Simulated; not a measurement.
**LaAl5Cl: one candidate of a structure search**

The task: take a trial cell of LaAl5Cl to zero force and stress.

Computed with an electronic-structure code (DFT PBE, scalar-relativistic, plane waves, PAW, unless a step's input says otherwise).

## 1. The structure to begin with

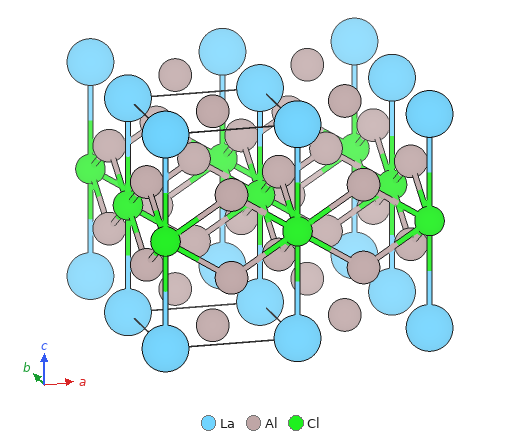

Start, viewed slightly off an axis; lanthanum blue, aluminium light grey, chlorine green. 2×2×1 cells are drawn. Atoms on the faces are drawn again on the opposite ones.

Coordinates:

```
La Al Cl
1.0
     4.35813    0.00000    0.00000
     0.00000    4.35813    0.00000
     0.00000    0.00000    7.06582
La Al Cl
1 5 1
Direct
  0.00000 0.00000 0.00000
  0.00000 0.50000 0.30642
  0.00000 0.50000 0.69358
  0.50000 0.00000 0.30642
  0.50000 0.00000 0.69358
  0.50000 0.50000 0.00000
  0.00000 0.00000 0.50000
```

Recipe of the guess: species swapped into a database cell of PrIn5Rh (P4/mmm, No. 123), with La on the Pr sites, Al on the In sites and Cl on the Rh sites. The dimensions are guesses.

## 2. A first look at the guess

File input.yaml:

```yaml
crystal:
  lattice:
    - [4.35813156, 0.0, 0.0]
    - [0.0, 4.35813156, 0.0]
    - [0.0, 0.0, 7.06581938]
  atoms:
    - { symbol: La, position: [0.0, 0.0, 0.0] }
    - { symbol: Al, position: [0.0, 0.5, 0.3064234] }
    - { symbol: Al, position: [0.0, 0.5, 0.6935766] }
    - { symbol: Al, position: [0.5, 0.0, 0.3064234] }
    - { symbol: Al, position: [0.5, 0.0, 0.6935766] }
    - { symbol: Al, position: [0.5, 0.5, 0.0] }
    - { symbol: Cl, position: [0.0, 0.0, 0.5] }
basis:
  ecutwfc: 420
kpoints:
  mp_grid: { grid: [4, 4, 4] }
hamiltonian:
  xc: pbe
scf:
  occupations: { method: gaussian, width: 0.1 }
  lower_state_search: "off"
output:
  forces: true
  stress: true
  eigenvalues: true
```

Started as:

```
$ dft run input.yaml --threads 1 --pin off --max-ram 2048MiB --backend cpu --events-out ev --progress --plain --runs-dir out
```

What it wrote (excerpt; [...] marks lines left out):

```text
Warning: RAYON_NUM_THREADS=1 ignored (pool sized by the plan → 1); use --threads N
[...]
Pseudopotentials: kind: paw
Pseudopotential: La, paw, valence charge 11, recommended cutoff 420 eV (normal), La.paw
Pseudopotential: Al, paw, valence charge 3, recommended cutoff 420 eV (normal), Al.paw
Pseudopotential: Cl, paw, valence charge 7, recommended cutoff 420 eV (normal), Cl.paw
Functional definition: PBE
[...]
Crystal: 7 atoms, lattice volume = 134.203 Å³
Basis set: ecut = 420 eV, 2607 PW (Γ), exchange–correlation on 60×60×96 points (8 copies of the dense FFT grid, shifted against one another)
Bands: 24, of which v1, the nominal top of the filled ones, is band 17 counted from 1 (16 counted from 0)
Symmetry: 16 space group operations
[...]
E sigma→0 (E₀):  -10014.919137 eV
Entropy (-TS):   -0.022642 eV (-3.235 meV/atom)
Fermi energy:    8.956989 eV
[...]
--- Forces (eV/Å), atoms counted from 1 ---
  atom   1  La    -0.00000000     0.00000000     0.00000000
  atom   2  Al     0.00000000     0.00000000    -0.27133618
  atom   3  Al    -0.00000000     0.00000000     0.27133618
  atom   4  Al    -0.00000000     0.00000000    -0.27133618
  atom   5  Al     0.00000000     0.00000000     0.27133618
  atom   6  Al    -0.00000000    -0.00000000    -0.00000000
  atom   7  Cl     0.00000000     0.00000000     0.00000000
[...]
--- Stress (GPa, compression-positive) ---
       12.362104       0.000000       0.000000
        0.000000      12.362104       0.000000
        0.000000       0.000000       6.176614
  P = ⅓ Tr σ = 10.3003 GPa (103.003 kbar)
--- Band table (eV; the first three rows and the last of 18) ---
[... band rows left out ...]
[...]
```

Wall time 3.8 s (1 thread of Arm Neoverse V1, shared host); peak memory 0.38 GiB.

The probe gives pressure 10.3 GPa, largest force 0.27 eV/Å, gap on this mesh none (metal). A cheap, loose relaxation comes first.

(Part 1 of 4 ends here.)
